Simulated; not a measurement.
# SiN (doublet): RPA-PBE over vertical spin and charge gaps, 6-31G

How well do these functionals follow the top wave-function level for SiN (doublet) over vertical spin and charge gaps?

Program: an electronic-structure code, Gaussian basis. Level of theory: 6-31G, all electrons in the functionals, frozen cores in the correlation of double hybrids and RPA. These are calculated values, not measurements.

To be run: RPA-PBE, at charge 0, doublet; charge 0, quartet; charge 1, singlet; charge 1, triplet.

12 further runs of the same task are left out: 1 for a known fault of the program, 3 that didn't finish, 8 set aside as unsound or not needed.

### 1 The system

The geometry is a PBE0/def2-TZVP stationary point (not a proven minimum).

2 atoms, charge 0, spin multiplicity 2.

Atoms are counted from 1 here; the program's logs count them from 0.

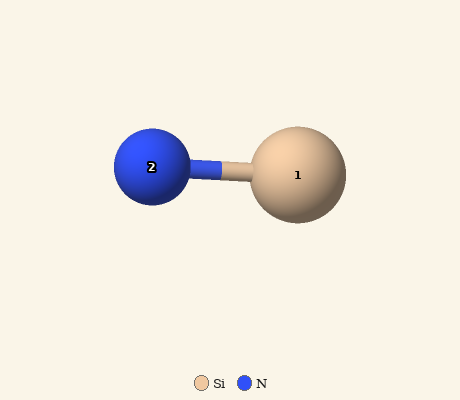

The structure; silicon light orange, nitrogen blue; atoms are numbered from 1 in the order of the file.

No dispersion term is added.

The geometry shown and the zero of energy belong to the point charge 0, doublet. The yardstick, FCI, and other wave-function levels (R restricted, U unrestricted, valence and pair active spaces) come from earlier runs.

### 2 RPA-PBE, charge 0, doublet

in.yaml reads:

```yaml
crystal:
  periodic: [false, false, false]
  atoms:
    - {symbol: Si, position_ang: [0.000000, 0.000000, 0.000000]}
    - {symbol: N, position_ang: [0.000000, 0.000000, 1.563809]}
basis:
  gaussian: {orbitals: 6-31G}
magnetization: {spin_polarized: true, initial_magnetization: 1}
hamiltonian: {xc: {name: PBE}}
correlation: {method: rpa, electrons: outside_noble_gas}
```

Started as:

```
> dft run in.yaml --threads 1 --pin off --events-out ev --progress --plain --max-ram 2393MiB
```

Log:

```text
Functional definition: PBE
  name "PBE"
  cite "Perdew, Burke & Ernzerhof, Phys. Rev. Lett. 77, 3865 (1996) doi:10.1103/PhysRevLett.77.3865"
  parent pbe
  parameter kappa = 0.804
  parameter beta = 0.06672455060314922
  exchange = pbe_x(kappa = kappa, mu = beta*pi^2/3)
  correlation = pbe_c(beta = beta)
273 factors; integrals over basis functions are off by at most 1.0e-4 eV
mean field evaluation 1: about -9336.7261 eV, gradient 6.2e1 eV
mean field evaluation 2: about -9336.7205 eV, gradient 6.2e1 eV
mean field evaluation 4: about -9336.4311 eV, gradient 5.6e1 eV
mean field evaluation 8: about -9356.7225 eV, gradient 4.0e0 eV
mean field evaluation 16: about -9356.8064 eV, gradient 3.2e-4 eV
mean field evaluation 32: about -9356.8028 eV, gradient 2.1e-1 eV
mean field evaluation 64: about -9325.5165 eV, gradient 2.0e1 eV
mean field -9356.80642497 eV, -343.8562938464 hartree, gradient 5.7e-6 eV, S^2 0.757782; 5 other end points of the search recorded, 0 dependent functions left out
6 core orbitals not correlated: weight in the atoms' cores, before any rotation towards them, 1.000 or more for the frozen orbitals, at most 0.000 for the correlated occupied ones
reference -9337.70938230 eV, -343.1544904726 hartree; 5, 4 occupied and 11, 12 virtual orbitals, 273 factors
Total energy: -9345.41205697 eV, -343.4375585460 hartree
```

It took 1.2 s on 1 thread of Arm Neoverse V1, shared host.

From the report: ⟨S²⟩ of the determinant 0.758 (pure doublet: 0.75).

### 3 RPA-PBE, charge 0, quartet

Changes to in.yaml since step 2:

```diff
@@ -7,3 +7,3 @@
   gaussian: {orbitals: 6-31G}
-magnetization: {spin_polarized: true, initial_magnetization: 1}
+magnetization: {spin_polarized: true, initial_magnetization: 3}
 hamiltonian: {xc: {name: PBE}}
```

Launched as before.

Log:

```text
Functional definition: PBE
  name "PBE"
  cite "Perdew, Burke & Ernzerhof, Phys. Rev. Lett. 77, 3865 (1996) doi:10.1103/PhysRevLett.77.3865"
  parent pbe
  parameter kappa = 0.804
  parameter beta = 0.06672455060314922
  exchange = pbe_x(kappa = kappa, mu = beta*pi^2/3)
  correlation = pbe_c(beta = beta)
273 factors; integrals over basis functions are off by at most 1.0e-4 eV
mean field evaluation 1: about -9345.9049 eV, gradient 3.5e1 eV
mean field evaluation 2: about -9345.8991 eV, gradient 3.5e1 eV
mean field evaluation 4: about -9353.0544 eV, gradient 3.3e0 eV
mean field evaluation 8: about -9353.1581 eV, gradient 1.3e-1 eV
mean field evaluation 16: about -9353.1548 eV, gradient 1.4e-5 eV
mean field evaluation 32: about -9353.1104 eV, gradient 1.6e0 eV
mean field evaluation 64: about -9353.1503 eV, gradient 3.8e-1 eV
mean field evaluation 96: about -9352.5343 eV, gradient 1.6e-4 eV
mean field evaluation 128: about -9326.9516 eV, gradient 1.9e1 eV
mean field -9353.15476361 eV, -343.7220977665 hartree, gradient 2.1e-7 eV, S^2 3.752982; 10 other end points of the search recorded, 0 dependent functions left out
6 core orbitals not correlated: weight in the atoms' cores, before any rotation towards them, 1.000 or more for the frozen orbitals, at most 0.000 for the correlated occupied ones
reference -9335.81618692 eV, -343.0849168257 hartree; 6, 3 occupied and 10, 13 virtual orbitals, 273 factors
Total energy: -9341.73130195 eV, -343.3022932936 hartree
```

It took 2.6 s on 1 thread of Arm Neoverse V1, shared host.

From the report: ⟨S²⟩ of the determinant 3.753 (pure quartet: 3.75).

From charge 0, doublet: +355.1 kJ/mol.

### 4 RPA-PBE, charge 1, singlet

Changes to in.yaml since step 3:

```diff
@@ -7,3 +7,4 @@
   gaussian: {orbitals: 6-31G}
-magnetization: {spin_polarized: true, initial_magnetization: 3}
+total_charge: 1
+magnetization: {spin_polarized: true, initial_magnetization: 0}
 hamiltonian: {xc: {name: PBE}}
```

Same command.

Log:

```text
Functional definition: PBE
  name "PBE"
  cite "Perdew, Burke & Ernzerhof, Phys. Rev. Lett. 77, 3865 (1996) doi:10.1103/PhysRevLett.77.3865"
  parent pbe
  parameter kappa = 0.804
  parameter beta = 0.06672455060314922
  exchange = pbe_x(kappa = kappa, mu = beta*pi^2/3)
  correlation = pbe_c(beta = beta)
272 factors; integrals over basis functions are off by at most 1.0e-4 eV
mean field evaluation 1: about -9291.1031 eV, gradient 9.3e1 eV
mean field evaluation 2: about -9291.0822 eV, gradient 9.3e1 eV
mean field evaluation 4: about -9290.7218 eV, gradient 8.7e1 eV
mean field evaluation 8: about -9342.5234 eV, gradient 8.1e0 eV
mean field evaluation 16: about -9345.2687 eV, gradient 6.0e-2 eV
mean field evaluation 32: about -9345.7803 eV, gradient 1.3e-6 eV
mean field evaluation 64: about -9344.4479 eV, gradient 6.4e-2 eV
mean field evaluation 96: about -9345.2687 eV, gradient 2.8e-6 eV
mean field evaluation 128: about -9345.7798 eV, gradient 7.8e-2 eV
mean field evaluation 160: about -9344.4905 eV, gradient 4.9e0 eV
mean field evaluation 192: about -9345.6504 eV, gradient 4.7e-1 eV
mean field evaluation 224: about -9320.3878 eV, gradient 1.4e1 eV
mean field -9345.78028740 eV, -343.4510907644 hartree, gradient 1.3e-6 eV, S^2 0.878518; 18 other end points of the search recorded, 0 dependent functions left out
6 core orbitals not correlated: weight in the atoms' cores, before any rotation towards them, 1.000 or more for the frozen orbitals, at most 0.000 for the correlated occupied ones
reference -9327.72670099 eV, -342.7876337012 hartree; 4, 4 occupied and 12, 12 virtual orbitals, 272 factors
Total energy: -9334.95939388 eV, -343.0534302622 hartree
```

Wall time 5 s (1 thread of Arm Neoverse V1, shared host).

From the report: ⟨S²⟩ of the determinant 0.879 (pure singlet: 0.00). The determinant is far from a pure spin state, so its energy mixes those of several spin states (harmless only where they are near-degenerate, as at dissociation).

From charge 0, doublet: +1008.5 kJ/mol.

### 5 RPA-PBE, charge 1, triplet

Changes to in.yaml since step 4:

```diff
@@ -8,3 +8,3 @@
 total_charge: 1
-magnetization: {spin_polarized: true, initial_magnetization: 0}
+magnetization: {spin_polarized: true, initial_magnetization: 2}
 hamiltonian: {xc: {name: PBE}}
```

Same command.

Log:

```text
Functional definition: PBE
  name "PBE"
  cite "Perdew, Burke & Ernzerhof, Phys. Rev. Lett. 77, 3865 (1996) doi:10.1103/PhysRevLett.77.3865"
  parent pbe
  parameter kappa = 0.804
  parameter beta = 0.06672455060314922
  exchange = pbe_x(kappa = kappa, mu = beta*pi^2/3)
  correlation = pbe_c(beta = beta)
272 factors; integrals over basis functions are off by at most 1.0e-4 eV
mean field evaluation 1: about -9320.4756 eV, gradient 6.4e1 eV
mean field evaluation 2: about -9320.4578 eV, gradient 6.4e1 eV
mean field evaluation 4: about -9337.1348 eV, gradient 3.3e1 eV
mean field evaluation 8: about -9346.0307 eV, gradient 3.7e-1 eV
mean field evaluation 16: about -9346.0203 eV, gradient 4.5e-5 eV
mean field evaluation 32: about -9344.9453 eV, gradient 2.8e-3 eV
mean field evaluation 64: about -9297.4650 eV, gradient 3.0e1 eV
mean field -9346.02029546 eV, -343.4599108980 hartree, gradient 3.0e-6 eV, S^2 2.008047; 6 other end points of the search recorded, 0 dependent functions left out
6 core orbitals not correlated: weight in the atoms' cores, before any rotation towards them, 1.000 or more for the frozen orbitals, at most 0.000 for the correlated occupied ones
reference -9328.87319584 eV, -342.8297666099 hartree; 5, 3 occupied and 11, 13 virtual orbitals, 272 factors
Total energy: -9335.26553664 eV, -343.0646808012 hartree
```

Run time: 1.5 s. Hardware: 1 thread of Arm Neoverse V1, shared host.

From the report: ⟨S²⟩ of the determinant 2.008 (pure triplet: 2.00).

From charge 0, doublet: +979.0 kJ/mol.

### 6 Against the wave-function levels

The yardstick is full CI for this spin, exact in this basis with these frozen cores. It comes from earlier runs at the same points. Energies in kJ/mol, counted from charge 0, doublet; blanks weren't run or aren't comparable.

| level | doublet to quartet | ionisation to the singlet cation | ionisation to the triplet cation |
| --- | --- | --- | --- |
| FCI | 316.1 | 996.7 | 980.3 |
| RPA-PBE | 355.1 | 1008.5 | 979.0 |

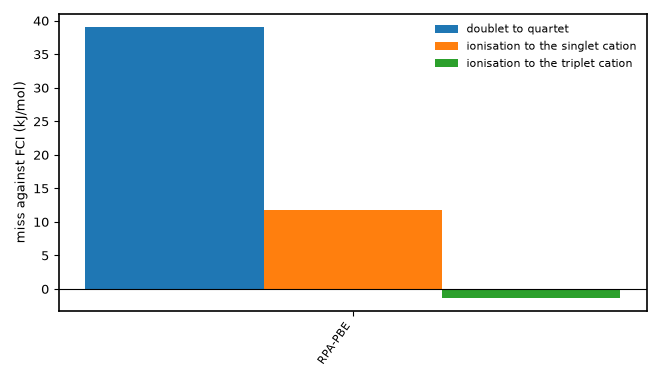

Misses of the gaps against FCI.

Largest miss and mean time a point (FCI took 24 s a point; shared hosts):

| level | largest miss (kJ/mol) | where | time a point |
| --- | --- | --- | --- |
| RPA-PBE | +39.1 | doublet to quartet | 2.6 s |

### 7 What came out

```
                             quantity                              value
              doublet to quartet, FCI                       316.1 kJ/mol
ionisation to the singlet cation, FCI                       996.7 kJ/mol
ionisation to the triplet cation, FCI                       980.3 kJ/mol
                largest miss, RPA-PBE  +39.1 kJ/mol (doublet to quartet)
```

In words: RPA-PBE strays by up to 39.1 kJ/mol, at doublet to quartet. RPA-PBE clearly breaks the spin symmetry at some points (⟨S²⟩ up to 0.88 above the pure value), so energy there is bought with a mixed spin. Functionals and the yardstick converge differently with the basis, so part of each miss in 6-31G is the basis.
